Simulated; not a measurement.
## Single-point calculation of GaP

System: GaP (2 atoms in the cell).
Method: DFT PBE, scalar-relativistic, plane waves, PAW, no spin polarisation.

The structure derives from a Materials Project entry.

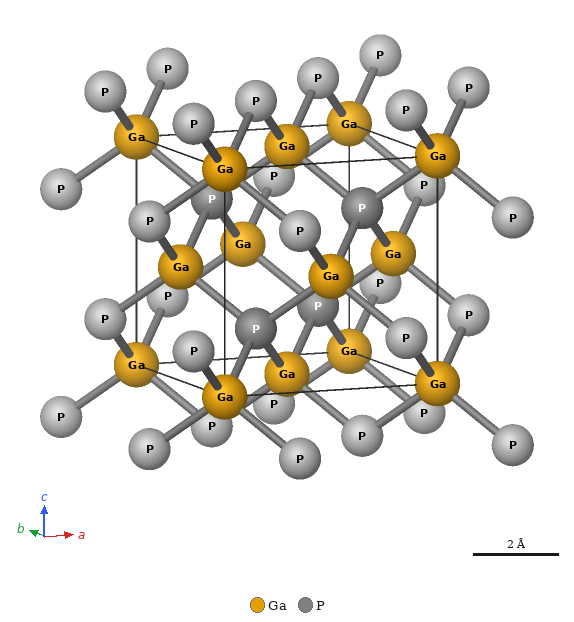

**Figure 1.** The structure as given in the input (ball-and-stick view of the cell 4 times as large as that of the calculation, set on its symmetry axes, seen slightly off an axis; neighbours outside the cell are drawn fainter). Near neighbours in the crystal (not all of them lie inside the picture): Ga has 4 P at 2.36 Å; P has 4 Ga at 2.36 Å.

## Input
```yaml
crystal:
  lattice:
    - [0.0, 2.72581249, 2.72581249]
    - [2.72581249, 0.0, 2.72581249]
    - [2.72581249, 2.72581249, 0.0]
  atoms:
    - { symbol: Ga, position: [0.0, 0.0, 0.0] }
    - { symbol: P, position: [0.75, 0.75, 0.75] }
basis:
  ecutwfc: 420
kpoints:
  mp_grid: { grid: [6, 6, 6] }
hamiltonian:
  xc: pbe
scf:
  occupations: { method: gaussian, width: 0.1 }
output:
  forces: true
  stress: true
  eigenvalues: true
```

Run on 8 threads of Intel Xeon @ 2.50GHz (Skylake/Cascade Lake), 189 GiB of memory available, shared host.

Launch command:
```bash
dft run input.yaml --threads 8 --pin off --max-ram 20480MiB --backend cpu --events-out ev --progress --plain --runs-dir out
```

## Log
```
Engine: dft, x86_64-unknown-linux-gnu
Pseudopotentials: kind: paw
Pseudopotential: Ga, paw, valence charge 13, recommended cutoff 420 eV (normal), Ga.paw
Pseudopotential: P, paw, valence charge 5, recommended cutoff 420 eV (normal), P.paw
Functional definition: PBE
  parameter kappa = 0.804
  parameter beta = 0.06672455060314922
  exchange = pbe_x(kappa = kappa, mu = beta*pi^2/3)
  correlation = pbe_c(beta = beta)
Crystal: 2 atoms, lattice volume = 40.506 Å³
Basis set: ecut = 420 eV, 749 PW (Γ), exchange–correlation on 54×54×54 points (8 copies of the dense FFT grid, shifted against one another)
Bands: 13, of which v1, the nominal top of the filled ones, is band 9 counted from 1 (8 counted from 0)
Symmetry: 24 space group operations
Space group: F-43m (ITA 216), of the structure as read, at distance tolerance 3.4e-5 Å
k-points: 16 of 216 (time reversal used)
Non-local potential: Ga, projectors of the file, l = 0: 2, l = 1: 2, l = 2: 3, l = 3: 1
Non-local potential: P, projectors of the file, l = 0: 2, l = 1: 2, l = 2: 2
PAW form: soft (Blöchl's): semilocal exchange-correlation on the pseudo side does not see the compensation charge
PAW one-centre angular grid: Ga, 590 points (default); XC on 64 Gauss nodes
PAW one-centre angular grid: P, 110 points (default); XC on 64 Gauss nodes
Initial density: superposition of atomic densities (neutral atoms: chi_scale 0, normalization atom), corrected by the library's trained network
Initial wavefunctions: pseudopotential atomic-orbital guess
Functional: x = pbe(κ = 0.804, μ = 0.2195149727645171), c = pbe(β = 0.06672455060314922)
SCF iter   1: F=—  HF=-4539.535536 eV  |F-HF|=—  |Δ(HF+E_count)|=         —  Δρ=1.42e-3  dr2=8.88e-4  ethr=1.77e-3  ⟨swp⟩=6.0  Hψ=1337  notcnv=0
preconditioner: auto → none  [insulator: Δε(μ)=1.645 eV  Ē_g=15.508 eV  σ=0.100 eV  W_gap=1.00  n_scr=14 (ndim 8)  ℏωp=24.8 eV  f_vac=0.013  D(μ)=0.00/eV (n_scr^D=0)  ε∞_Penn≈3.5]
SCF iter   2: F=—  HF=-4539.534754 eV  |F-HF|=—  |Δ(HF+E_count)|=   7.82e-4  Δρ=1.24e-3  dr2=4.09e-4  ethr=4.94e-6  ⟨swp⟩=2.4  Hψ=496  notcnv=0
SCF iter   3: F=—  HF=-4539.534558 eV  |F-HF|=—  |Δ(HF+E_count)|=   1.95e-4  Δρ=4.65e-4  dr2=6.15e-5  ethr=2.27e-6  ⟨swp⟩=2.7  Hψ=346  notcnv=0
SCF iter   4: F=—  HF=-4539.534598 eV  |F-HF|=—  |Δ(HF+E_count)|=   4.02e-5  Δρ=1.77e-4  dr2=6.84e-6  ethr=3.41e-7  ⟨swp⟩=2.0  Hψ=352  notcnv=0
SCF iter   5: F=—  HF=-4539.534596 eV  |F-HF|=—  |Δ(HF+E_count)|=   2.67e-6  Δρ=4.16e-5  dr2=7.98e-7  ethr=3.80e-8  ⟨swp⟩=2.1  Hψ=355  notcnv=0
SCF iter   6: F=—  HF=-4539.534596 eV  |F-HF|=—  |Δ(HF+E_count)|=   3.34e-7  Δρ=2.74e-5  dr2=1.54e-7  ethr=4.43e-9  ⟨swp⟩=2.0  Hψ=272  notcnv=0
SCF iter   7: F=-4539.534596 eV  HF=-4539.534596 eV  |F-HF|=6.86e-9  |Δ(HF+E_count)|=   1.58e-8  Δρ=5.89e-6  dr2=6.26e-9  ethr=5.56e-10  ⟨swp⟩=6.2  Hψ=1026  notcnv=0
SCF 1 converged in 7 iterations: F = -4539.534596 eV  dr2 = 6.26e-9
  greatest PAW one-centre occupation: 0.994 electrons in one spin orbital (limit 2), on the Ga atom at site 0 (counted from 0), in its partial waves of l = 2
```

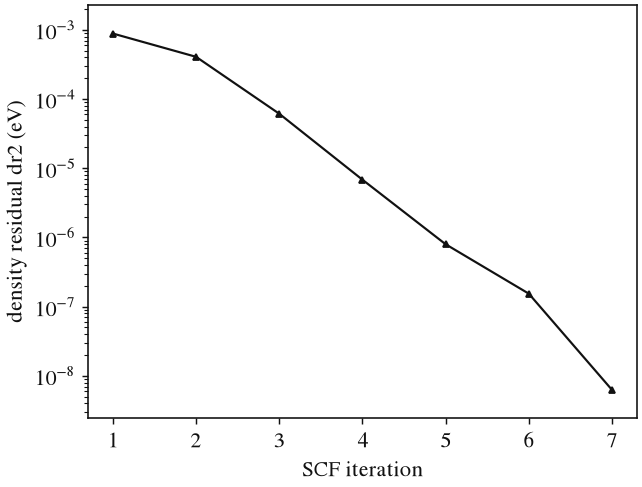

**Figure 2.** Convergence of the self-consistent field: density residual dr2 against the SCF iteration. The residual falls at every step.

```
SCF converged after 7 iterations
Free energy (F): -4539.534596 eV
Harris-Foulkes:  -4539.534596 eV  (|F-HF|=6.86e-9)
Internal energy: -4539.534596 eV  (E = F + TS)
E sigma→0 (E₀):  -4539.534596 eV
Fermi energy:    7.910349 eV
--- Per-component energies (eV) ---
  E_band       = -58.290191
  E_kinetic    = 186.352763
  E_local      = -2200.964363  (includes V_loc(G=0)·N_el)
  E_nonlocal   = 458.870462
  E_hartree    = 1017.780499
  E_xc         = -130.778675
  E_vxc        = -119.030203  (∫ρ·V_xc dr)
  E_paw        = -2558.421108  (= ΣΔE_a)
  E_vpaw       = -419.075242  (= ΣTr[D̂ρ^β])
  E_aug_tail   = -0.000103  (compensation charges beyond the density's cutoff)
  E_ewald      = -1312.374071
  E_smearing   = -0.000000  (= −TS)
  E_closure    = -0.000000  (closes the sum)
  Σ components = -4539.534596   (vs F -4539.534596, Δ=0.00e0)
--- Forces (eV/Å), atoms counted from 1 ---
  atom   1  Ga    -0.00000000     0.00000000    -0.00000000
  atom   2  P      0.00000000    -0.00000000     0.00000000
  max |Σ_I F_I| component: 1.11e-16 eV/Å
--- Stress (GPa, compression-positive) ---
        2.476316      -0.000000       0.000000
        0.000000       2.476316       0.000000
       -0.000000       0.000000       2.476316
  P = ⅓ Tr σ = 2.4763 GPa (24.763 kbar)
--- Band table (eV; the first three rows and the last of 16) ---
  k-point 0: bands = ["-7.4530", "-7.4530", "-7.4530", "-7.3538", "-7.3538", "-5.4044", "7.0844", "7.0844", "7.0844", "8.9063", "10.9654", "10.9654", "10.9654"]
  k-point 1: bands = ["-7.4761", "-7.4452", "-7.4452", "-7.3537", "-7.3537", "-5.0484", "4.6973", "6.7135", "6.7135", "9.4942", "11.5133", "11.5133", "12.1069"]
  k-point 2: bands = ["-7.5167", "-7.4326", "-7.4326", "-7.3501", "-7.3501", "-4.1019", "1.8779", "6.1777", "6.1777", "8.9799", "11.8900", "11.8900", "14.6776"]
  k-point 15: bands = ["-7.5574", "-7.4071", "-7.3930", "-7.3741", "-7.3406", "-2.3715", "0.4785", "3.7106", "3.8231", "10.5601", "10.7282", "14.6276", "14.6509"]
```

## Results in brief

- outcome: converged
- space group (tolerance 0.01 Å): F-43m (216)
- electrons treated: 18
- free energy: −4539.5346 eV
- Fermi energy: 7.910 eV
- gap on the k-point mesh: 1.65 eV
- pressure: 2.48 GPa
- largest force (length of the vector): under 0.001 eV/Å
- wall time: 1.1 s (CPU time 3 s)
- peak memory: 0.35 GiB
